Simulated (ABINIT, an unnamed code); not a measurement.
# TePb (Fm-3m): G0W0 on several meshes in ABINIT

How does the mesh move the gap of TePb (Fm-3m)?

Program: ABINIT 10.8.3. Level of theory: LDA and many-body steps on it, plane waves. Results are calculated unless marked as measured.

**1. The starting structure**

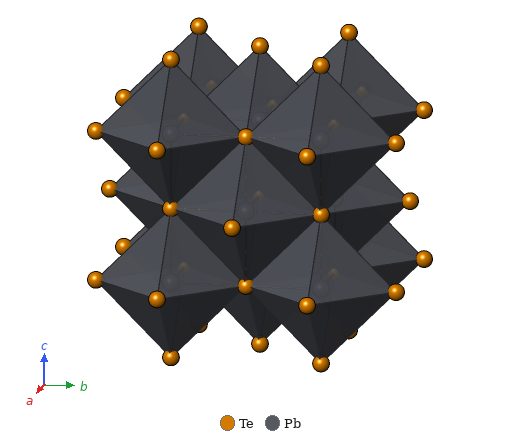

The cell as given, slightly off an axis (tellurium orange, lead dark grey). This picture shows the conventional cell, with its axes. Some periodic images of atoms are drawn too.

The cell and positions come from the Crystallography Open Database and are kept as given unless a step says otherwise. Spin-orbit coupling is left out unless a step names it.

**2. Empty states on the mesh, 4×4×4 mesh, 132 bands**

This step: ABINIT 10.8.3; DFT, LDA, plane waves, norm-conserving pseudopotentials.

The sums over transitions need many empty states on a uniform mesh; this step solves for them.

Contents of run.abi:

```
acell 3*1.0 Angstrom
rprim 
  -0.000000000000 3.231000000000 3.231000000000
  3.231000000000 0.000000000000 3.231000000000
  3.231000000000 3.231000000000 0.000000000000
ntypat 2
znucl 52 82
natom 2
typat 1 2
xred 
  0.500000000000 0.500000000000 0.500000000000
  0.000000000000 -0.000000000000 -0.000000000000
pp_dirpath "pseudos"
pseudos "Te.upf, Pb.upf"
ecut 34
ngkpt 4 4 4
nshiftk 1
shiftk 0 0 0
kptopt 1
chksymbreak 0
irdden 1
istwfk *1
nband 132
prtvol 0
optdriver 6
gwr_task "HDIAGO"
paral_kgb 0
occopt 1
indata_prefix "in"
outdata_prefix "out"
tmpdata_prefix "tmp"
```

Run with:

```console
$ OMP_NUM_THREADS=1 mpirun -n 4 abinit run.abi > log
```

Numbers of over 12 decimals in the logs are rounded to 6 here.

Output:

```text
.Version 10.8.3 of ABINIT. v10.8.2 released Aug 2026.

 Symmetries : space group Fm -3 m (#225); Bravais cF (face-center cubic)
[... echo of the input left out ...]
== DATASET  1 ==================================================================
-   mpi_nproc: 4, omp_nthreads: 1 (-1 if OMP is not activated)

--- !DatasetInfo
iteration_state: {dtset: 1, }
dimensions: {natom: 2, nkpt: 8, mband: 132, nsppol: 1, nspinor: 1, nspden: 1, mpw: 4338, }
cutoff_energies: {ecut:  34.0, pawecutdg:  -1.0, }
[...]
Direct band gap semiconductor
 Fundamental gap:     0.655 (eV)
   VBM:     3.875 (eV) at k: [ 5.0000E-01,  0.0000E+00,  0.0000E+00]
   CBM:     4.531 (eV) at k: [ 5.0000E-01,  0.0000E+00,  0.0000E+00]
 Direct gap:         0.655 (eV) at k: [ 5.0000E-01,  0.0000E+00,  0.0000E+00]

== END DATASET(S) ==============================================================
================================================================================

 -outvars: echo values of variables after computation  --------
           etotal      0.0000000000E+00
            nband         132
             nkpt           8
          spgroup         225
 [... the other variables as echoed above ...]

 Calculation completed.
```

Run time: 1.9 min. Hardware: 4 MPI ranks of Arm Neoverse V1, shared host; peak memory 4.2 GiB.

Numbers from this step:

```yaml
gap: 0.6554 eV
k_of_the_valence_top: 0.5, 0, 0
k_of_the_conduction_bottom: 0.5, 0, 0
least_direct_gap: 0.6554 eV
k_points_computed: 8
lowest_point_of_the_top_converged_band_above_the_valence_top: 71.5173 eV
```

On this mesh the gap is 0.655 eV.

The density comes from a self-consistent run that is not shown.

**3. Screening, 4×4×4 mesh, 59 bands, screening to 114.3 eV**

The RPA dielectric matrix is built and inverted for each q.

This step: RPA screening on LDA, plane waves, norm-conserving pseudopotentials.

run.abi, as its differences from that of step 2:

```diff
@@ -20,10 +20,11 @@
 chksymbreak 0
-irdden 1
 istwfk *1
-nband 132
-prtvol 0
-optdriver 6
-gwr_task "HDIAGO"
-paral_kgb 0
 occopt 1
+irdwfk 1
+optdriver 3
+nband 59
+ecuteps 4.2
+inclvkb 2
+awtr 1
+symchi 1
 indata_prefix "in"
```

Output:

```text
.Version 10.8.3 of ABINIT. v10.8.2 released Aug 2026.

 Symmetries : space group Fm -3 m (#225); Bravais cF (face-center cubic)
[... echo of the input left out ...]
== DATASET  1 ==================================================================
-   mpi_nproc: 4, omp_nthreads: 1 (-1 if OMP is not activated)

--- !DatasetInfo
iteration_state: {dtset: 1, }
dimensions: {natom: 2, nkpt: 8, mband: 59, nsppol: 1, nspinor: 1, nspden: 1, mpw: 4338, }
cutoff_energies: {ecut:  34.0, pawecutdg:  -1.0, }
electrons: {nelect:   3.00000000E+01, charge:   0.00000000E+00, occopt:   1.00000000E+00, tsmear:   1.00000000E-02, }

 SCREENING: Calculation of the susceptibility and dielectric matrices

 Based on a program developped by R.W. Godby, V. Olevano, G. Onida, and L. Reining.
 Incorporated in ABINIT by V. Olevano, G.-M. Rignanese, and M. Torrent.
.Using double precision arithmetic ; gwpc =  8

[... cell and pseudopotentials left out ...]
--------------------------------------------------------------------------------

 ==== K-mesh for the wavefunctions ====
 Number of points in the irreducible wedge :     8
[... list of points left out ...]
 Together with 48 symmetry operations and time-reversal symmetry
 yields    64 points in the full Brillouin Zone.

 ==== Q-mesh for the screening function ====
 Number of points in the irreducible wedge :     8
[... list of points left out ...]
 Together with 48 symmetry operations and time-reversal symmetry
 yields    64 points in the full Brillouin Zone.

 setmesh: FFT mesh size selected  =    30x   30x   30
          total number of points  =        27000

 vcoul_init : cutoff-mode = AUXILIARY_FUNCTION
 q-points for optical limit:   1
     1)      0.000010    0.000020    0.000030

- screening: taking advantage of time-reversal symmetry
- Maximum band index for partially occupied states nbvw = 15
- Remaining bands to be divided among processors   nbcw = 44
- Number of bands treated by each node ~11

 Number of electrons calculated from density =   30.0000; Expected =   30.0000
 average of density, n =  0.065900
 r_s =    1.5358
 omega_plasma =   24.7627 [eV]

 calculating chi0 at frequencies [eV] :
  1    0.000000E+00    0.000000E+00
  2    0.000000E+00    2.476267E+01

--------------------------------------------------------------------------------
  q-point number  1        q = ( 0.000000, 0.000000, 0.000000) [r.l.u.]
--------------------------------------------------------------------------------
[... chi0 elements left out ...]
 For q-point:  0.000010 0.000020 0.000030
  dielectric constant =  43.6835
  dielectric constant without local fields =  47.1419

  Average fulfillment of the sum rule on Im[epsilon] for q-point    1 :     51.61  [%]
[... wings left out ...]
  q-point number  2        q = ( 0.250000, 0.000000, 0.000000) [r.l.u.]
--------------------------------------------------------------------------------
[... chi0 elements left out ...]
  Average fulfillment of the sum rule on Im[epsilon] for q-point    2 :     73.84  [%]

 [... 6 further q-points ...]
```

It took 18 s on 4 MPI ranks; peak memory 0.77 GiB; 71 s of CPU time.

This step gave:

```yaml
eps_infinity_with_local_fields_on_this_mesh_along_the_program_s_q_direction: 43.68
the_same_without_local_fields: 47.14
plasma_frequency: 24.76 eV
plane_waves_in_the_screening_matrix: 169
```

Local fields lower ε∞ by 7 %.

**4. 4×4×4**

The self-energy is evaluated for the states that the input lists, and the levels follow from it, in one-shot runs by the linearised quasiparticle equation.

This step: G0W0 on LDA, plane waves, norm-conserving pseudopotentials.

run.abi, as its differences from that of step 3:

```diff
@@ -23,8 +23,17 @@
 irdwfk 1
-optdriver 3
+optdriver 4
 nband 59
+gwcalctyp 0
+ecutsigx 34
+symsigma 1
+nkptgw 2
+kptgw 
+  0.5000000000 0.0000000000 0.0000000000
+  0.0000000000 0.0000000000 0.0000000000
+bdgw 
+  13 18
+  13 18
 ecuteps 4.2
-inclvkb 2
-awtr 1
-symchi 1
+irdscr 1
+ppmodel 1
 indata_prefix "in"
```

Output:

```text
.Version 10.8.3 of ABINIT. v10.8.2 released Aug 2026.

 Symmetries : space group Fm -3 m (#225); Bravais cF (face-center cubic)
[... echo of the input left out ...]
== DATASET  1 ==================================================================
-   mpi_nproc: 4, omp_nthreads: 1 (-1 if OMP is not activated)

--- !DatasetInfo
iteration_state: {dtset: 1, }
dimensions: {natom: 2, nkpt: 8, mband: 59, nsppol: 1, nspinor: 1, nspden: 1, mpw: 4338, }
cutoff_energies: {ecut:  34.0, pawecutdg:  -1.0, }
electrons: {nelect:   3.00000000E+01, charge:   0.00000000E+00, occopt:   1.00000000E+00, tsmear:   1.00000000E-02, }

 SIGMA: Calculation of the GW corrections

 Based on a program developped by R.W. Godby, V. Olevano, G. Onida, and L. Reining.
 Incorporated in ABINIT by V. Olevano, G.-M. Rignanese, and M. Torrent.
.Using double precision arithmetic ; gwpc =  8

[... cell and pseudopotentials left out ...]
--------------------------------------------------------------------------------

 ==== K-mesh for the wavefunctions ====
 Number of points in the irreducible wedge :     8
[... list of points left out ...]
 Together with 48 symmetry operations and time-reversal symmetry
 yields    64 points in the full Brillouin Zone.

 ==== Q-mesh for screening function ====
 Number of points in the irreducible wedge :     8
[... list of points left out ...]
 Together with 48 symmetry operations and time-reversal symmetry
 yields    64 points in the full Brillouin Zone.

 vcoul_init : cutoff-mode = AUXILIARY_FUNCTION
 q-points for optical limit:   1
     1)      0.000010    0.000020    0.000030
 setmesh: FFT mesh size selected  =    45x   45x   45
          total number of points  =        91125

 Number of electrons calculated from density =   30.0000; Expected =   30.0000
 average of density, n =  0.065900
 r_s =    1.5358
 omega_plasma =   24.7627 [eV]

 === KS Band Gaps ===
  >>>> For spin  1
   Minimum direct gap =   0.6554 [eV], located at k-point      :   0.5000  0.0000  0.0000
   Fundamental gap    =   0.6554 [eV], Top of valence bands at :   0.5000  0.0000  0.0000
                                       Bottom of conduction at :   0.5000  0.0000  0.0000
 SIGMA fundamental parameters:
 PLASMON POLE MODEL  1
 number of plane-waves for SigmaX                 4285
 number of plane-waves for SigmaC and W            169
 number of plane-waves for wavefunctions          4285
 number of bands                                    59
 number of independent spin polarizations            1
 number of spinorial components                      1
 number of k-points in IBZ                           8
 number of q-points in IBZ                           8
 number of symmetry operations                      48
 number of k-points in BZ                           64
 number of q-points in BZ                           64
 number of frequencies for dSigma/dE                 9
 frequency step for dSigma/dE [eV]                0.25
 number of omega for Sigma on real axis              0
 max omega for Sigma on real axis  [eV]           0.00
 zcut for avoiding poles [eV]                     0.10

 EPSILON^-1 parameters (SCR file):
 dimension of the eps^-1 matrix on file            169
 dimension of the eps^-1 matrix used               169
 number of plane-waves for wavefunctions          4285
 number of bands                                    59
 number of q-points in IBZ                           8
 number of frequencies                               2
 number of real frequencies                          1
 number of imag frequencies                          1

 matrix elements of self-energy operator (all in [eV])

 Perturbative Calculation

--- !SelfEnergy_ee
iteration_state: {dtset: 1, }
kpoint     : [   0.500,    0.000,    0.000, ]
spin       : 1
KS_gap     :    0.655
QP_gap     :    0.998
Delta_QP_KS:    0.343
data: !SigmaeeData |
     Band     E0 <VxcDFT>   SigX SigC(E0)      Z dSigC/dE  Sig(E)    E-E0       E
       13   3.040 -12.065 -14.364   1.935   0.783  -0.278 -12.350  -0.285   2.755
       14   3.040 -12.065 -14.364   1.935   0.783  -0.278 -12.350  -0.285   2.755
       15   3.875 -12.386 -13.768   1.145   0.792  -0.263 -12.573  -0.188   3.688
       16   4.531 -10.163  -7.236  -2.733   0.801  -0.249 -10.008   0.155   4.686
       17   5.112 -10.388  -7.611  -2.615   0.798  -0.252 -10.259   0.129   5.241
       18   5.112 -10.388  -7.611  -2.615   0.798  -0.252 -10.259   0.129   5.241

--- !SelfEnergy_ee
iteration_state: {dtset: 1, }
kpoint     : [   0.000,    0.000,    0.000, ]
spin       : 1
KS_gap     :    5.340
QP_gap     :    5.832
Delta_QP_KS:    0.492
data: !SigmaeeData |
     Band     E0 <VxcDFT>   SigX SigC(E0)      Z dSigC/dE  Sig(E)    E-E0       E
[...]
16   7.910 -11.177  -7.424  -3.615   0.782  -0.279 -11.069   0.108   8.018
       17   7.910 -11.177  -7.424  -3.615   0.782  -0.279 -11.069   0.108   8.018
       18   7.910 -11.177  -7.424  -3.615   0.782  -0.279 -11.069   0.108   8.018

== END DATASET(S) ==============================================================
================================================================================

 -outvars: echo values of variables after computation  --------
           etotal      0.0000000000E+00
            nband          59
             nkpt           8
          spgroup         225
 [... the other variables as echoed above ...]

 Calculation completed.
```

Wall time 6.9 s (4 MPI ranks); peak memory 0.75 GiB.

This step gave:

```yaml
g0w0_gap_on_the_points_computed: 0.9980 eV
starting_gap_on_the_mesh: 0.6554 eV
k_of_the_valence_top: 0.5, 0, 0
k_of_the_conduction_bottom: 0.5, 0, 0
z_at_the_valence_top: 0.792
z_at_the_conduction_bottom: 0.801
least_direct_g0w0_gap_on_the_computed_points: 0.9980 eV
```

The gap on the mesh goes from 0.66 eV to 1.00 eV, a correction of +0.34 eV.

**5. Empty states on the mesh, 2×2×2 mesh, 63 bands**

This step: DFT, LDA, plane waves, norm-conserving pseudopotentials.

run.abi, as its differences from that of step 4:

```diff
@@ -15,3 +15,3 @@
 ecut 34
-ngkpt 4 4 4
+ngkpt 2 2 2
 nshiftk 1
@@ -20,20 +20,10 @@
 chksymbreak 0
+iscf -2
+irdden 1
 istwfk *1
-occopt 1
-irdwfk 1
-optdriver 4
-nband 59
-gwcalctyp 0
-ecutsigx 34
-symsigma 1
-nkptgw 2
-kptgw 
-  0.5000000000 0.0000000000 0.0000000000
-  0.0000000000 0.0000000000 0.0000000000
-bdgw 
-  13 18
-  13 18
-ecuteps 4.2
-irdscr 1
-ppmodel 1
+nband 63
+nbdbuf 4
+tolwfr 1e-09
+nstep 60
+prtvol 0
 indata_prefix "in"
```

Output:

```text
.Version 10.8.3 of ABINIT. v10.8.2 released Aug 2026.

 Symmetries : space group Fm -3 m (#225); Bravais cF (face-center cubic)
[... echo of the input left out ...]
== DATASET  1 ==================================================================
-   mpi_nproc: 4, omp_nthreads: 1 (-1 if OMP is not activated)
-    --> not optimal distribution: autoparal keyword recommended in input file <--

--- !DatasetInfo
iteration_state: {dtset: 1, }
dimensions: {natom: 2, nkpt: 3, mband: 63, nsppol: 1, nspinor: 1, nspden: 1, mpw: 4338, }
cutoff_energies: {ecut:  34.0, pawecutdg:  -1.0, }
[...]
1.18197    1.18197    1.18197    1.22072    1.27591    1.28453    1.28453    1.30425
   1.30425    1.30425    1.30748    1.30748    1.30748    1.35308    1.35308    1.35308
   1.41830    1.41830    1.41830    1.42520    1.42520    1.42520    1.45563
 prteigrs : prtvol=0 or 1, do not print more k-points.

== END DATASET(S) ==============================================================
================================================================================

 -outvars: echo values of variables after computation  --------
            nband          63
             nkpt           3
          spgroup         225
 [... the other variables as echoed above ...]

 Calculation completed.
```

Run time: 12 s. Hardware: 4 MPI ranks; peak memory 0.28 GiB.

This step gave:

* gap: 0.6555 eV
* k of the valence top: 0.5, 0, 0
* k of the conduction bottom: 0.5, 0, 0
* least direct gap: 0.6555 eV
* k points computed: 3
* lowest point of the top converged band, above the valence top: 34.72 eV

On this mesh the gap is 0.656 eV.

**6. Screening, 2×2×2 mesh, 59 bands, screening to 114.3 eV**

This step: RPA screening on LDA, plane waves, norm-conserving pseudopotentials.

run.abi, as its differences from that of step 5:

```diff
@@ -20,10 +20,11 @@
 chksymbreak 0
-iscf -2
-irdden 1
 istwfk *1
-nband 63
-nbdbuf 4
-tolwfr 1e-09
-nstep 60
-prtvol 0
+occopt 1
+irdwfk 1
+optdriver 3
+nband 59
+ecuteps 4.2
+inclvkb 2
+awtr 1
+symchi 1
 indata_prefix "in"
```

Output:

```text
.Version 10.8.3 of ABINIT. v10.8.2 released Aug 2026.

 Symmetries : space group Fm -3 m (#225); Bravais cF (face-center cubic)
[... echo of the input left out ...]
== DATASET  1 ==================================================================
-   mpi_nproc: 4, omp_nthreads: 1 (-1 if OMP is not activated)

--- !DatasetInfo
iteration_state: {dtset: 1, }
dimensions: {natom: 2, nkpt: 3, mband: 59, nsppol: 1, nspinor: 1, nspden: 1, mpw: 4338, }
cutoff_energies: {ecut:  34.0, pawecutdg:  -1.0, }
electrons: {nelect:   3.00000000E+01, charge:   0.00000000E+00, occopt:   1.00000000E+00, tsmear:   1.00000000E-02, }

 SCREENING: Calculation of the susceptibility and dielectric matrices

 Based on a program developped by R.W. Godby, V. Olevano, G. Onida, and L. Reining.
 Incorporated in ABINIT by V. Olevano, G.-M. Rignanese, and M. Torrent.
.Using double precision arithmetic ; gwpc =  8

[... cell and pseudopotentials left out ...]
--------------------------------------------------------------------------------

 ==== K-mesh for the wavefunctions ====
 Number of points in the irreducible wedge :     3
[... list of points left out ...]
 Together with 48 symmetry operations and time-reversal symmetry
 yields     8 points in the full Brillouin Zone.

 ==== Q-mesh for the screening function ====
 Number of points in the irreducible wedge :     3
[... list of points left out ...]
 Together with 48 symmetry operations and time-reversal symmetry
 yields     8 points in the full Brillouin Zone.

 setmesh: FFT mesh size selected  =    30x   30x   30
          total number of points  =        27000

 vcoul_init : cutoff-mode = AUXILIARY_FUNCTION
 q-points for optical limit:   1
     1)      0.000010    0.000020    0.000030

- screening: taking advantage of time-reversal symmetry
- Maximum band index for partially occupied states nbvw = 15
- Remaining bands to be divided among processors   nbcw = 44
- Number of bands treated by each node ~11

 Number of electrons calculated from density =   30.0000; Expected =   30.0000
 average of density, n =  0.065900
 r_s =    1.5358
 omega_plasma =   24.7627 [eV]

 calculating chi0 at frequencies [eV] :
  1    0.000000E+00    0.000000E+00
  2    0.000000E+00    2.476267E+01

--------------------------------------------------------------------------------
  q-point number  1        q = ( 0.000000, 0.000000, 0.000000) [r.l.u.]
--------------------------------------------------------------------------------
[... chi0 elements left out ...]
 For q-point:  0.000010 0.000020 0.000030
  dielectric constant = 216.7209
  dielectric constant without local fields = 259.1070

  Average fulfillment of the sum rule on Im[epsilon] for q-point    1 :     51.76  [%]
[... wings left out ...]
  q-point number  2        q = ( 0.500000, 0.000000, 0.000000) [r.l.u.]
--------------------------------------------------------------------------------
[... chi0 elements left out ...]
  Average fulfillment of the sum rule on Im[epsilon] for q-point    2 :     64.99  [%]

 [... 1 further q-points ...]
```

Elapsed: 4.2 s, on 4 MPI ranks; peak memory 0.43 GiB; 17 s of CPU time.

This step gave:

```yaml
eps_infinity_with_local_fields_on_this_mesh_along_the_program_s_q_direction: 216.7
the_same_without_local_fields: 259.1
plasma_frequency: 24.76 eV
plane_waves_in_the_screening_matrix: 169
```

(Part 1 of 2 ends here.)

[Paths, hosts, dates, memory and timing lines, banners, echoed tables and standing remarks are left out of the program output.]

[Logs are printed without paths, hosts, clocks, repeated set-up lines and the standing remarks that a program may print on its own settings, such as how far it seeks lower states.]

[Runs of the session that timed out or met a known fault of the program may be left out.]

[Hosts, paths, dates, database ids (printed as entryN), source tags and the programs' standing remarks are cut or masked in the printed files.]

[G0W0 gaps are taken among the corrected bands and points alone; a level outside them can change the order at an edge.]

[Where the unnamed code stands beside ABINIT at settings called matched, ABINIT's density can come from a denser mesh and the files from another edition; pairs whose starting gaps differed by over 0.03 eV were left out, so agreement reads better than it is.]
